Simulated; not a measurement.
**Geometry relaxation of Al8CrGa7N16 (charge −1) (part 1 of 3)**

The run: geometry relaxation of Al8CrGa7N16 (defect cell, 32 atoms in the cell, total charge −1). Method and program: DFT PBE, scalar-relativistic, plane waves, PAW, spin-polarised.

The structure derives from a Materials Project entry. It belongs to a series of runs on one base structure; here: Cr on a Ga site (a), charge -1, atoms relaxed at the host's cell. Figures and captions count atoms from 1; the log counts them from 0 in places.

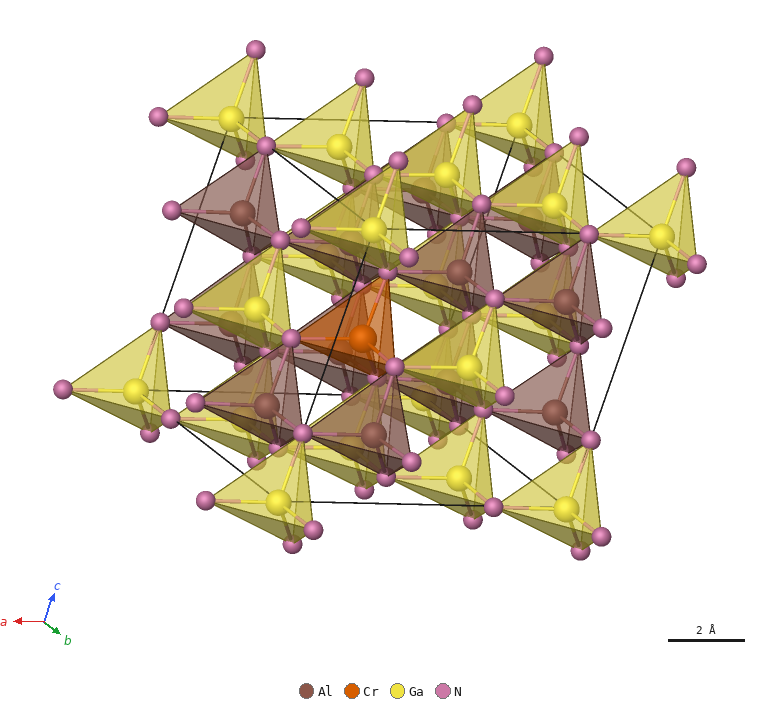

*The input geometry (polyhedral view of the cell of the calculation, seen at an oblique angle; polyhedra are completed across the faces of the cell). An atom can appear more than once, as a periodic image.*

### Input
```yaml
crystal:
  lattice:
    - [-6.3365469572, 0.0, -4.4631407452]
    - [6.3365469572, 0.0, -4.4631407452]
    - [0.0, -6.3365469572, 4.4631407452]
  atoms:
    - { symbol: Al, position: [1.0012622866, 0.7529707846, 0.2486390132] }
    - { symbol: Al, position: [0.2526232734, 0.0043317714, 0.7513609868] }
    - { symbol: Al, position: [0.2473767266, 0.4987377134, 0.2517084981] }
    - { symbol: Al, position: [0.7529707846, 0.0012622866, 0.2486390132] }
    - { symbol: Al, position: [1.0043317714, 0.2526232734, 0.7513609868] }
    - { symbol: Al, position: [0.4956682286, 0.7470292154, 0.7482915019] }
    - { symbol: Al, position: [0.4987377134, 0.2473767266, 0.2517084981] }
    - { symbol: Al, position: [0.7470292154, 0.4956682286, 0.7482915019] }
    - { symbol: Cr, position: [0.75, 0.75, 0.5], spin: 3.0 }
    - { symbol: Ga, position: [-0.0021639789, -0.0021639789, -0.0063027722] }
    - { symbol: Ga, position: [-0.0041387933, 0.5021639789, 0.5] }
    - { symbol: Ga, position: [0.5021639789, -0.0041387933, 0.5] }
    - { symbol: Ga, position: [0.75, 0.25, 0.0] }
    - { symbol: Ga, position: [0.25, 0.75, 0.0] }
    - { symbol: Ga, position: [0.25, 0.25, 0.5] }
    - { symbol: Ga, position: [0.5041387933, 0.5041387933, 0.0063027722] }
    - { symbol: "N", position: [0.0058806686, 0.7652238561, 0.5] }
    - { symbol: "N", position: [0.2558994046, 0.0055916555, -0.0019163989] }
    - { symbol: "N", position: [0.2506499678, 0.5049087646, 0.5] }
    - { symbol: "N", position: [0.7652238561, 0.0058806686, 0.5] }
    - { symbol: "N", position: [0.0055916555, 0.2558994046, -0.0019163989] }
    - { symbol: "N", position: [0.5075080544, 0.7578158035, 0.0019163989] }
    - { symbol: "N", position: [0.5049087646, 0.2506499678, 0.5] }
    - { symbol: "N", position: [0.7578158035, 0.5075080544, 0.0019163989] }
    - { symbol: "N", position: [0.9950912354, 0.9950912354, 0.2457412032] }
    - { symbol: "N", position: [0.2493500322, 0.2493500322, 0.7542587968] }
    - { symbol: "N", position: [0.2441005954, 0.7421841965, 0.2496922509] }
    - { symbol: "N", position: [0.7421841965, 0.2441005954, 0.2496922509] }
    - { symbol: "N", position: [0.9924919456, 0.4944083445, 0.7503077491] }
    - { symbol: "N", position: [0.4944083445, 0.9924919456, 0.7503077491] }
    - { symbol: "N", position: [0.4941193314, 0.4941193314, 0.2593431875] }
    - { symbol: "N", position: [0.7347761439, 0.7347761439, 0.7406568125] }
  host:
    lattice:
      - [3.1682734786, 0.0, 0.0]
      - [0.0, 3.1682734786, 0.0]
      - [0.0, 0.0, 4.4631407452]
    atoms:
      - { symbol: Al, position: [0.5, 0.5, 0.5] }
      - { symbol: Ga, position: [0.0, 0.0, 0.0] }
      - { symbol: "N", position: [0.5, 0.0, 0.7382749166] }
      - { symbol: "N", position: [0.0, 0.5, 0.2617250834] }
total_charge: -1
basis:
  ecutwfc: 420
  xc_grid: 2
kpoints:
  mp_grid: { grid: [1, 1, 1], shift: [0.0, 0.0, 0.0] }
hamiltonian:
  xc: pbe
scf:
  occupations: { method: gaussian, width: 0.01 }
output:
  forces: true
  stress: false
  eigenvalues: true
  populations: true
  charged_corrections:
    defect_position: [0.75, 0.75, 0.5]
    epsilon: [[9.6244, 0.0, 0.0], [0.0, 9.6244, 0.0], [0.0, 0.0, 9.6691]]
magnetization:
  spin_polarized: true
relax:
  adjacent_minimum: "off"
  f_tol: 0.025
  max_steps: 45
```

Hardware: 4 threads of Arm Neoverse V2, 24 GiB of memory available, shared host.

Launched with:
```bash
dft run input.yaml --threads 4 --pin off --max-ram 10240MiB --backend cpu --events-out ev --progress --plain --runs-dir out
```

### Output
```
Engine: dft, aarch64-unknown-linux-gnu
Pseudopotentials: kind: paw
Pseudopotential: Al, paw, valence charge 3, recommended cutoff 420 eV (normal), Al.paw
Pseudopotential: Cr, paw, valence charge 14, recommended cutoff 420 eV (normal), Cr.paw
Pseudopotential: Ga, paw, valence charge 13, recommended cutoff 420 eV (normal), Ga.paw
Pseudopotential: N, paw, valence charge 5, recommended cutoff 420 eV (normal), N.paw
Functional definition: PBE
  parameter kappa = 0.804
  parameter beta = 0.06672455060314922
  exchange = pbe_x(kappa = kappa, mu = beta*pi^2/3)
  correlation = pbe_c(beta = beta)
Crystal: 32 atoms, lattice volume = 358.407 Å³
Basis set: ecut = 420 eV, 6979 PW (Γ), exchange–correlation on 108×108×108 points (8 copies of the dense FFT grid, shifted against one another)
Bands: 139, of which v1, the nominal top of the filled ones, is band 105 counted from 1 (104 counted from 0)
Symmetry: 8 space group operations
Space group: I-42m (ITA 121), of the structure as read, at distance tolerance 7.1e-5 Å
Magnetic group: BNS 121.327 (UNI 987), of the structure as read, at distance tolerance 7.1e-5 Å
k-points: 1
Non-local potential: Al, projectors of the file, l = 0: 2, l = 1: 2, l = 2: 1
Non-local potential: Cr, projectors of the file, l = 0: 3, l = 1: 2, l = 2: 3, l = 3: 1
Non-local potential: Ga, projectors of the file, l = 0: 2, l = 1: 2, l = 2: 3, l = 3: 1
Non-local potential: N, projectors of the file, l = 0: 2, l = 1: 2, l = 2: 1
PAW form: soft (Blöchl's): semilocal exchange-correlation on the pseudo side does not see the compensation charge
PAW one-centre angular grid: Al, 110 points (default); XC on 64 Gauss nodes
PAW one-centre angular grid: Cr, 590 points (default); XC on 64 Gauss nodes
PAW one-centre angular grid: Ga, 590 points (default); XC on 64 Gauss nodes
PAW one-centre angular grid: N, 110 points (default); XC on 64 Gauss nodes
Initial density: superposition of atomic densities (chi_scale 0.1, normalization cell, long waves kept (reshape's long-wave potential 0.07 eV rms))
Starting moments: Σ|m| = 3 μB on 1 of 32 sites
Initial wavefunctions: pseudopotential atomic-orbital guess
Functional: x = pbe(κ = 0.804, μ = 0.2195149727645171), c = pbe(β = 0.06672455060314922)
SCF iter   1: F=—  HF=-40331.655964 eV  |F-HF|=—  |Δ(HF+E_count)|=         —  Δρ=5.67e-2 (↑5.67e-2 ↓5.60e-2)  dr2=5.05e1  dr2_m=2.33e-1  M=3.998 μB ∫|m|=4.097 μB  β_m=0.30  ethr=3.10e-3  ⟨swp⟩=6.0  Hψ=1055  notcnv=0  defer=6
Mixer restart at iter 1: flushing history
preconditioner: auto → Resta (q_TF=auto, 2.496 Å⁻¹)  ε∞=4.4  [insulator: Δε(μ)=0.013 eV  Ē_g=15.198 eV  σ=0.010 eV  W_gap=0.63  n_scr=86 (ndim 8)  ℏωp=27.9 eV  f_vac=0.000  D(μ)=102.63/eV (n_scr^D=2242)  ε∞_Penn≈4.4]
spin=Collinear: Resta preconditioning applied to the charge; magnetization (m = ρ↑ − ρ↓) channel mixes plain (no charge-response kernel on spin).
SCF iter   2: F=—  HF=-40321.142090 eV  |F-HF|=—  |Δ(HF+E_count)|=    1.05e1  Δρ=3.06e-2 (↑3.06e-2 ↓3.03e-2)  dr2=1.33e1  dr2_m=1.52e-1  M=4.000 μB ∫|m|=4.089 μB  β_m=0.44  ethr=3.10e-3  ⟨swp⟩=2.5  Hψ=523  notcnv=0  defer=48
SCF iter   3: F=—  HF=-40317.944166 eV  |F-HF|=—  |Δ(HF+E_count)|=    3.20e0  Δρ=1.37e-2 (↑1.37e-2 ↓1.28e-2)  dr2=1.46e0  dr2_m=5.32e-2  M=4.000 μB ∫|m|=4.232 μB  β_m=0.54  ethr=3.10e-3  ⟨swp⟩=2.5  Hψ=415  notcnv=0  defer=53
SCF iter   4: F=—  HF=-40317.817615 eV  |F-HF|=—  |Δ(HF+E_count)|=   1.27e-1  Δρ=1.04e-2 (↑1.04e-2 ↓5.47e-3)  dr2=8.21e-1  dr2_m=4.72e-2  M=4.000 μB ∫|m|=4.130 μB  β_m=0.51  ethr=6.95e-4  ⟨swp⟩=2.5  Hψ=527  notcnv=0  defer=53
SCF iter   5: F=—  HF=-40317.815426 eV  |F-HF|=—  |Δ(HF+E_count)|=   2.19e-3  Δρ=2.53e-3 (↑2.53e-3 ↓1.35e-3)  dr2=4.12e-2  dr2_m=5.62e-3  M=4.000 μB ∫|m|=4.238 μB  β_m=0.57  ethr=3.91e-4  ⟨swp⟩=2.5  Hψ=527  notcnv=0  defer=53
SCF iter   6: F=—  HF=-40317.824182 eV  |F-HF|=—  |Δ(HF+E_count)|=         —  Δρ=1.85e-3 (↑1.85e-3 ↓8.93e-4)  dr2=1.24e-2  dr2_m=3.95e-3  M=4.000 μB ∫|m|=4.224 μB  β_m=0.57  ethr=1.96e-5  ⟨swp⟩=2.5  Hψ=338  notcnv=0  defer=53
Mixer restart at iter 6: flushing history
SCF iter   7: F=—  HF=-40317.827435 eV  |F-HF|=—  |Δ(HF+E_count)|=   3.25e-3  Δρ=2.73e-3 (↑2.73e-3 ↓5.26e-4)  dr2=4.05e-2  dr2_m=7.02e-3  M=4.000 μB ∫|m|=4.196 μB  β_m=0.57  ethr=5.91e-6  ⟨swp⟩=2.5  Hψ=508  notcnv=0  defer=53
SCF iter   8: F=—  HF=-40317.826844 eV  |F-HF|=—  |Δ(HF+E_count)|=   5.92e-4  Δρ=9.60e-4 (↑9.60e-4 ↓4.21e-4)  dr2=4.21e-3  dr2_m=1.07e-3  M=4.000 μB ∫|m|=4.220 μB  β_m=0.61  ethr=5.91e-6  ⟨swp⟩=2.5  Hψ=529  notcnv=0  defer=53
SCF iter   9: F=—  HF=-40317.827600 eV  |F-HF|=—  |Δ(HF+E_count)|=   7.56e-4  Δρ=2.01e-4 (↑2.01e-4 ↓1.73e-4)  dr2=4.81e-4  dr2_m=1.60e-5  M=4.000 μB ∫|m|=4.212 μB  β_m=0.54  ethr=2.00e-6  ⟨swp⟩=2.0  Hψ=290  notcnv=0  defer=53
SCF iter  10: F=—  HF=-40317.827696 eV  |F-HF|=—  |Δ(HF+E_count)|=   9.63e-5  Δρ=2.88e-4 (↑2.88e-4 ↓7.95e-5)  dr2=4.68e-4  dr2_m=8.97e-5  M=4.000 μB ∫|m|=4.211 μB  β_m=0.54  ethr=2.29e-7  ⟨swp⟩=2.5  Hψ=520  notcnv=0  defer=53
SCF iter  11: F=—  HF=-40317.827707 eV  |F-HF|=—  |Δ(HF+E_count)|=   1.04e-5  Δρ=2.00e-5 (↑1.68e-5 ↓2.00e-5)  dr2=5.40e-6  dr2_m=8.97e-8  M=4.000 μB ∫|m|=4.213 μB  β_m=0.61  ethr=2.23e-7  ⟨swp⟩=1.5  Hψ=281  notcnv=0  defer=53
SCF iter  12: F=—  HF=-40317.827709 eV  |F-HF|=—  |Δ(HF+E_count)|=   2.53e-6  Δρ=1.86e-5 (↑1.86e-5 ↓5.26e-6)  dr2=2.37e-6  dr2_m=2.46e-7  M=4.000 μB ∫|m|=4.214 μB  β_m=0.69  ethr=2.57e-9  ⟨swp⟩=2.0  Hψ=363  notcnv=0  defer=53
SCF iter  13: F=-40317.827709 eV  HF=-40317.827709 eV  |F-HF|=5.10e-8  |Δ(HF+E_count)|=   3.07e-7  Δρ=2.34e-6 (↑2.34e-6 ↓2.21e-6)  dr2=5.85e-8  dr2_m=7.17e-9  M=4.000 μB ∫|m|=4.214 μB  ethr=1.13e-9  ⟨swp⟩=10.5  Hψ=1583  notcnv=0
SCF 1 converged in 13 iterations: F = -40317.827709 eV  dr2 = 5.85e-8
  greatest PAW one-centre occupation: 1.000 electrons in one spin orbital (limit 2), on the Cr atom at site 8 (counted from 0), in its partial waves of l = 0
relax step   1: F+E_penalty+E_count = -40317.82770929 eV  Δ(F+E_penalty+E_count) = +0.000e0 eV  max|allowed force component| = 3.395e-1 eV/Å  Δτ_max = 0.0000 Å  (13 SCF iters, dr2 threshold 1.56e-5 eV, accepted)
Initial density: handed on by an earlier stage of this run
Starting moments: Σ|m| = 3 μB on 1 of 32 sites; this step starts from the density that it was given
Initial wavefunctions: those handed on with the density
iter 1 solved again at ethr=3.41e-5 eV; its pass at ethr=3.10e-3 eV (dr2=7.16e-2 eV) is discarded
SCF iter   1: F=—  HF=-40317.860588 eV  |F-HF|=—  |Δ(HF+E_count)|=         —  Δρ=4.39e-3 (↑4.39e-3 ↓1.89e-3)  dr2=7.19e-2  dr2_m=2.81e-2  M=4.000 μB ∫|m|=4.185 μB  β_m=0.65  ethr=3.41e-5  ⟨swp⟩=1.5  Hψ=666  notcnv=0  defer=53
preconditioner: auto → Resta (q_TF=auto, 2.496 Å⁻¹)  ε∞=4.6  [insulator: Δε(μ)=0.605 eV  Ē_g=14.746 eV  σ=0.010 eV  W_gap=0.57  n_scr=86 (ndim 8)  ℏωp=27.9 eV  f_vac=0.000  D(μ)=141.83/eV (n_scr^D=3588)  ε∞_Penn≈4.6]
spin=Collinear: Resta preconditioning applied to the charge; magnetization (m = ρ↑ − ρ↓) channel mixes plain (no charge-response kernel on spin).
SCF iter   2: F=—  HF=-40317.853649 eV  |F-HF|=—  |Δ(HF+E_count)|=   6.94e-3  Δρ=2.29e-3 (↑2.29e-3 ↓1.13e-3)  dr2=2.90e-2  dr2_m=4.72e-3  M=4.000 μB ∫|m|=4.199 μB  β_m=0.37  ethr=3.41e-5  ⟨swp⟩=3.0  Hψ=512  notcnv=0  defer=53
SCF iter   3: F=—  HF=-40317.850217 eV  |F-HF|=—  |Δ(HF+E_count)|=   3.43e-3  Δρ=6.53e-4 (↑6.53e-4 ↓4.07e-4)  dr2=2.05e-3  dr2_m=6.03e-4  M=4.000 μB ∫|m|=4.189 μB  β_m=0.55  ethr=1.38e-5  ⟨swp⟩=3.0  Hψ=524  notcnv=0  defer=53
SCF iter   4: F=—  HF=-40317.850107 eV  |F-HF|=—  |Δ(HF+E_count)|=   1.10e-4  Δρ=1.45e-4 (↑1.45e-4 ↓1.09e-4)  dr2=1.75e-4  dr2_m=1.04e-5  M=4.000 μB ∫|m|=4.193 μB  β_m=0.67  ethr=9.75e-7  ⟨swp⟩=2.0  Hψ=499  notcnv=0  defer=53
SCF iter   5: F=—  HF=-40317.850313 eV  |F-HF|=—  |Δ(HF+E_count)|=   2.06e-4  Δρ=1.52e-4 (↑1.52e-4 ↓2.84e-5)  dr2=1.63e-4  dr2_m=1.83e-5  M=4.000 μB ∫|m|=4.194 μB  β_m=0.84  ethr=8.33e-8  ⟨swp⟩=2.0  Hψ=494  notcnv=0  defer=53
SCF iter   6: F=—  HF=-40317.850406 eV  |F-HF|=—  |Δ(HF+E_count)|=   9.25e-5  Δρ=6.74e-5 (↑6.74e-5 ↓2.98e-5)  dr2=6.88e-6  dr2_m=5.70e-6  M=4.000 μB ∫|m|=4.195 μB  β_m=0.90  ethr=7.76e-8  ⟨swp⟩=2.0  Hψ=502  notcnv=0  defer=53
SCF iter   7: F=—  HF=-40317.850402 eV  |F-HF|=—  |Δ(HF+E_count)|=   3.81e-6  Δρ=4.82e-5 (↑4.82e-5 ↓2.08e-5)  dr2=4.99e-6  dr2_m=3.53e-6  M=4.000 μB ∫|m|=4.194 μB  β_m=0.83  ethr=3.28e-9  ⟨swp⟩=2.0  Hψ=490  notcnv=0  defer=53
SCF iter   8: F=—  HF=-40317.850402 eV  |F-HF|=—  |Δ(HF+E_count)|=   2.45e-7  Δρ=2.03e-5 (↑2.03e-5 ↓9.46e-6)  dr2=1.37e-6  dr2_m=6.43e-7  M=4.000 μB ∫|m|=4.194 μB  β_m=0.72  ethr=2.38e-9  ⟨swp⟩=2.0  Hψ=477  notcnv=0  defer=53
SCF iter   9: F=—  HF=-40317.850402 eV  |F-HF|=—  |Δ(HF+E_count)|=   7.36e-8  Δρ=6.49e-6 (↑6.49e-6 ↓2.00e-6)  dr2=1.56e-7  dr2_m=5.21e-8  M=4.000 μB ∫|m|=4.195 μB  β_m=0.85  ethr=6.51e-10  ⟨swp⟩=2.0  Hψ=450  notcnv=0  defer=53
SCF iter  10: F=-40317.850398 eV  HF=-40317.850402 eV  |F-HF|=3.92e-6  |Δ(HF+E_count)|=   1.32e-7  Δρ=2.42e-5 (↑2.42e-5 ↓9.83e-7)  dr2=4.30e-6  dr2_m=4.49e-7  M=4.000 μB ∫|m|=4.194 μB  ethr=7.45e-11  ⟨swp⟩=8.0  Hψ=1160  notcnv=0
SCF 2 converged in 10 iterations: F = -40317.850398 eV  dr2 = 4.30e-6
[... from here on the iterations of each SCF are left out, up to the last one ...]
relax step   2: F+E_penalty+E_count = -40317.85039786 eV  Δ(F+E_penalty+E_count) = -2.269e-2 eV  max|allowed force component| = 5.028e-1 eV/Å  Δτ_max = 0.0102 Å  (10 SCF iters, dr2 threshold 7.20e-6 eV, accepted)
preconditioner: auto → Kerker (q_TF=auto, 2.471 Å⁻¹)  [metal: Δε(μ)=0.000 eV  Ē_g=14.770 eV  σ=0.010 eV  W_gap=0.00  n_scr=86 (ndim 8)  ℏωp=27.9 eV  f_vac=0.000  D(μ)=112.84/eV (n_scr^D=2586)]
spin=Collinear: Kerker preconditioning applied to the charge; magnetization (m = ρ↑ − ρ↓) channel mixes plain (no charge-response kernel on spin).
SCF 3 converged in 10 iterations: F = -40317.893566 eV  dr2 = 4.70e-6
relax step   3: F+E_penalty+E_count = -40317.89356593 eV  Δ(F+E_penalty+E_count) = -4.317e-2 eV  max|allowed force component| = 6.039e-1 eV/Å  Δτ_max = 0.0166 Å  (10 SCF iters, dr2 threshold 1.58e-5 eV, accepted)
preconditioner: auto → Kerker (q_TF=auto, 2.496 Å⁻¹)  [metal: Δε(μ)=0.000 eV  Ē_g=14.774 eV  σ=0.010 eV  W_gap=0.00  n_scr=86 (ndim 8)  ℏωp=27.9 eV  f_vac=0.000  D(μ)=112.84/eV (n_scr^D=2586)]
spin=Collinear: Kerker preconditioning applied to the charge; magnetization (m = ρ↑ − ρ↓) channel mixes plain (no charge-response kernel on spin).
SCF 4 converged in 9 iterations: F = -40317.736270 eV  dr2 = 4.96e-5
relax step   4: F+E_penalty+E_count = -40317.73627015 eV  Δ(F+E_penalty+E_count) = +1.573e-1 eV  max|allowed force component| = 1.185e0 eV/Å  Δτ_max = 0.1280 Å  (9 SCF iters, dr2 threshold 1.00e-4 eV, rejected (line search))
preconditioner: auto → Kerker (q_TF=auto, 2.471 Å⁻¹)  [metal: Δε(μ)=0.000 eV  Ē_g=14.803 eV  σ=0.010 eV  W_gap=0.00  n_scr=86 (ndim 8)  ℏωp=27.9 eV  f_vac=0.000  D(μ)=112.84/eV (n_scr^D=2586)]
spin=Collinear: Kerker preconditioning applied to the charge; magnetization (m = ρ↑ − ρ↓) channel mixes plain (no charge-response kernel on spin).
SCF 5 converged in 13 iterations: F = -40317.962100 eV  dr2 = 2.46e-8
relax step   5: F+E_penalty+E_count = -40317.96210030 eV  Δ(F+E_penalty+E_count) = -6.853e-2 eV  max|allowed force component| = 3.459e-2 eV/Å  Δτ_max = 0.0444 Å  (13 SCF iters, accepted)
```
